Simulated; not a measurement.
# Energy of Li3Sb along an even scaling of the cell

System: Li3Sb (I4mm, 4 atoms in the cell).
Method: DFT PBE, scalar-relativistic, plane waves, PAW, no spin polarisation.

The 7 runs differ only in the geometry, by an even scaling of the cell at fixed fractional positions. The structure derives from an entry of the Crystallography Open Database.

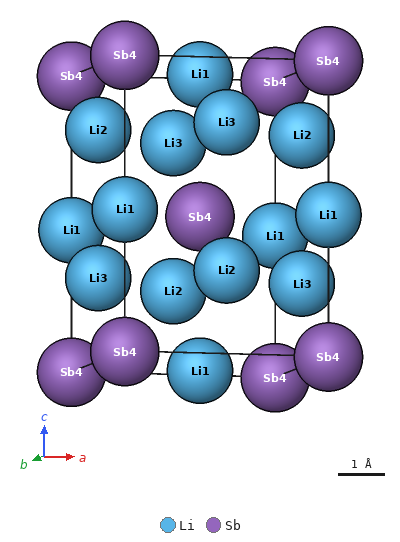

Figure 1. The structure of run 4 (spheres-only view of the cell 2 times as large as that of the calculation, set on its symmetry axes, seen at an oblique angle; atoms are numbered from 1 in the order of the input).

### Input of run 4
```yaml
crystal:
  lattice:
    - [0.0, 3.2737522263, 3.2737522263]
    - [3.2737522263, 0.0, 3.2737522263]
    - [3.2737522263, 3.2737522263, 0.0]
  atoms:
    - { symbol: Li, position: [0.4775514055, 0.5224485945, 0.4775514055] }
    - { symbol: Li, position: [0.280851449, 0.219148551, 0.280851449] }
    - { symbol: Li, position: [0.780851449, 0.719148551, 0.780851449] }
    - { symbol: Sb, position: [-0.0022373921, 0.0022373921, -0.0022373921] }
basis:
  ecutwfc: 520.0
kpoints:
  mp_grid: { grid: [8, 8, 8] }
hamiltonian:
  xc: pbe
  pseudopotentials: { kind: paw }
scf:
  occupations: { method: gaussian, width: 0.05 }
output:
  forces: true
  stress: true
  eigenvalues: true
```

Command:
```bash
dft run input.yaml --threads 1 --pin off --max-ram 2048MiB --backend cpu --events-out ev --progress --plain --runs-dir out
```

Lattice vectors (Å) and fractional positions of run 4:
```
   0.000000    3.273752    3.273752
   3.273752    0.000000    3.273752
   3.273752    3.273752    0.000000
Li  0.477551  0.522449  0.477551
Li  0.280851  0.219149  0.280851
Li  0.780851  0.719149  0.780851
Sb -0.002237  0.002237 -0.002237
```

Run 2 differs from it as follows:
```diff
-    - [0.0, 3.2737522263, 3.2737522263]
-    - [3.2737522263, 0.0, 3.2737522263]
-    - [3.2737522263, 3.2737522263, 0.0]
+    - [0.0, 3.2190805641, 3.2190805641]
+    - [3.2190805641, 0.0, 3.2190805641]
+    - [3.2190805641, 3.2190805641, 0.0]
```

### Results, with one run withheld

```csv
run,volume per atom (Å³),"free energy per atom, from the lowest run given (meV)",pressure (GPa),gap on the mesh (eV)
1,16.260,17.25,3.64,0.71
2,16.679,?,?,?
3,17.110,3.67,1.55,0.69
4,17.543,0.70,0.66,0.68
5,17.984,0.00,−0.14,0.67
6,18.437,1.46,−0.87,0.66
7,18.892,4.88,−1.53,0.65
```

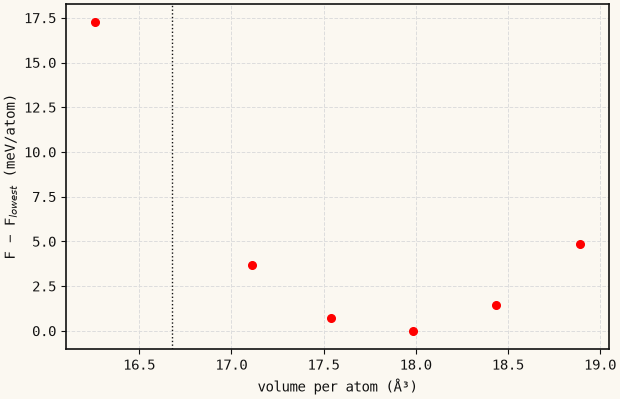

Figure 2. Free energy per atom of the runs given; the dotted line marks run 2.

Fit the runs given and predict run 2.

A cubic polynomial in V^(−2/3) (the Birch–Murnaghan form), fitted to the 6 runs given, misses them by under 0.01 meV per atom. With x = V^(−2/3) − 0.14741 Å⁻², it reads F = 0.27165 + 475.22 x + 1.8479e+05 x² − 68971 x³ (meV per atom). At run 2 it gives 9.17 meV per atom, and the run itself gives 9.17. The slope of the fit gives a pressure −dF/dV of 2.55 GPa there, and the run prints 2.55 GPa. The fit has its minimum at 17.902 Å³ per atom, where V d²F/dV² gives 31.4 GPa. Cell shape and fractional positions are held, so this is the stiffness under even scaling; the relaxed bulk modulus wasn't computed. The gap on the mesh goes, without turning, from 0.71 eV in run 1 to 0.65 eV in run 7; run 2 has 0.70 eV. These are gaps of this functional on this mesh, which can miss the band edges; they aren't the measured gap.

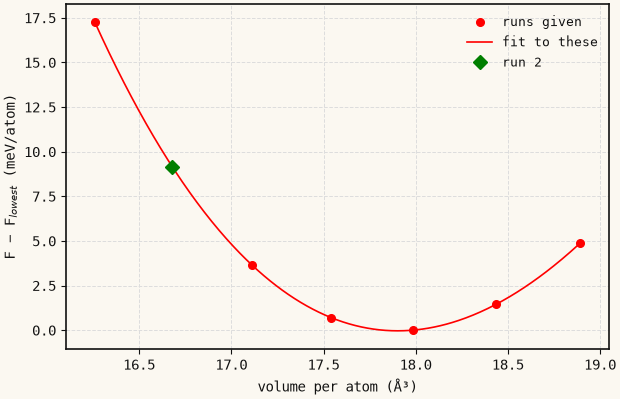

Figure 3. The fit and the withheld run.

### Output, shortened to warnings, some set-up lines, iterations and results (run 2)
```
Basis set: ecut = 520 eV, 1807 PW (Γ), exchange–correlation on 72×72×72 points (8 copies of the dense FFT grid, shifted against one another)
Symmetry: 8 space group operations
k-points: 59 of 512 (time reversal used)
Initial density: superposition of atomic densities (neutral atoms: chi_scale 0, normalization atom), corrected by the library's trained network
[...]
SCF iter   1: F=—  HF=-7100.946185 eV  |F-HF|=—  |Δ(HF+E_count)|=         —  Δρ=2.52e-3  dr2=9.15e-3  ethr=1.77e-3  ⟨swp⟩=6.1  Hψ=4983  notcnv=0
SCF iter   2: F=—  HF=-7100.941940 eV  |F-HF|=—  |Δ(HF+E_count)|=   4.25e-3  Δρ=8.64e-4  dr2=6.90e-4  ethr=3.81e-5  ⟨swp⟩=2.0  Hψ=1844  notcnv=0
SCF iter   3: F=—  HF=-7100.941957 eV  |F-HF|=—  |Δ(HF+E_count)|=   1.73e-5  Δρ=2.50e-4  dr2=4.12e-5  ethr=2.87e-6  ⟨swp⟩=2.0  Hψ=1180  notcnv=0
SCF iter   4: F=—  HF=-7100.941979 eV  |F-HF|=—  |Δ(HF+E_count)|=   2.14e-5  Δρ=1.75e-4  dr2=3.06e-5  ethr=1.72e-7  ⟨swp⟩=2.0  Hψ=1475  notcnv=0
SCF iter   5: F=—  HF=-7100.941970 eV  |F-HF|=—  |Δ(HF+E_count)|=   8.57e-6  Δρ=7.63e-5  dr2=7.42e-6  ethr=1.27e-7  ⟨swp⟩=2.1  Hψ=1475  notcnv=0
SCF iter   6: F=—  HF=-7100.941968 eV  |F-HF|=—  |Δ(HF+E_count)|=   2.67e-6  Δρ=2.06e-5  dr2=5.64e-7  ethr=3.09e-8  ⟨swp⟩=3.0  Hψ=1483  notcnv=0
SCF iter   7: F=-7100.941967 eV  HF=-7100.941967 eV  |F-HF|=3.04e-9  |Δ(HF+E_count)|=   2.41e-7  Δρ=1.92e-6  dr2=3.63e-9  ethr=4.17e-10  ⟨swp⟩=6.6  Hψ=4370  notcnv=0
SCF 1 converged in 7 iterations: F = -7100.941967 eV  dr2 = 3.63e-9
SCF converged after 7 iterations
Free energy (F): -7100.941967 eV
Harris-Foulkes:  -7100.941967 eV  (|F-HF|=3.04e-9)
Internal energy: -7100.941967 eV  (E = F + TS)
E sigma→0 (E₀):  -7100.941967 eV
Fermi energy:    6.385806 eV
--- Per-component energies (eV) ---
  E_band       = -442.948271
  E_kinetic    = 275.865797
  E_local      = -2121.446549  (includes V_loc(G=0)·N_el)
  E_nonlocal   = 264.254996
  E_hartree    = 907.430917
  E_xc         = -172.070180
  E_vxc        = -139.830353  (∫ρ·V_xc dr)
  E_paw        = -4640.674111  (= ΣΔE_a)
  E_vpaw       = -536.653468  (= ΣTr[D̂ρ^β])
  E_aug_tail   = -0.000337  (compensation charges beyond the density's cutoff)
  E_ewald      = -1614.302500
  E_smearing   = -0.000000  (= −TS)
  E_closure    = 0.000000  (closes the sum)
  Σ components = -7100.941967   (vs F -7100.941967, Δ=0.00e0)
--- Forces (eV/Å), atoms counted from 1 ---
  atom   1  Li     0.00000000     0.44273717     0.00000000
  atom   2  Li     0.00000000    -0.61752620     0.00000000
  atom   3  Li    -0.00000000    -0.61752620    -0.00000000
  atom   4  Sb    -0.00000000     0.79241229     0.00000000
  max |Σ_I F_I| component: 9.71e-5 eV/Å
--- Stress (GPa, compression-positive) ---
        2.914979      -0.000000       0.000000
       -0.000000       1.829392      -0.000000
        0.000000       0.000000       2.914979
  P = ⅓ Tr σ = 2.5531 GPa (25.531 kbar)
```

Run times: 7 timed runs behind this (PBE single point; inputs of 4 atoms) needed 16 to 17 s of wall time each (median 17 s), on one thread of Arm Neoverse N1. The hosts were shared, so the times are rough. The program was a development build.
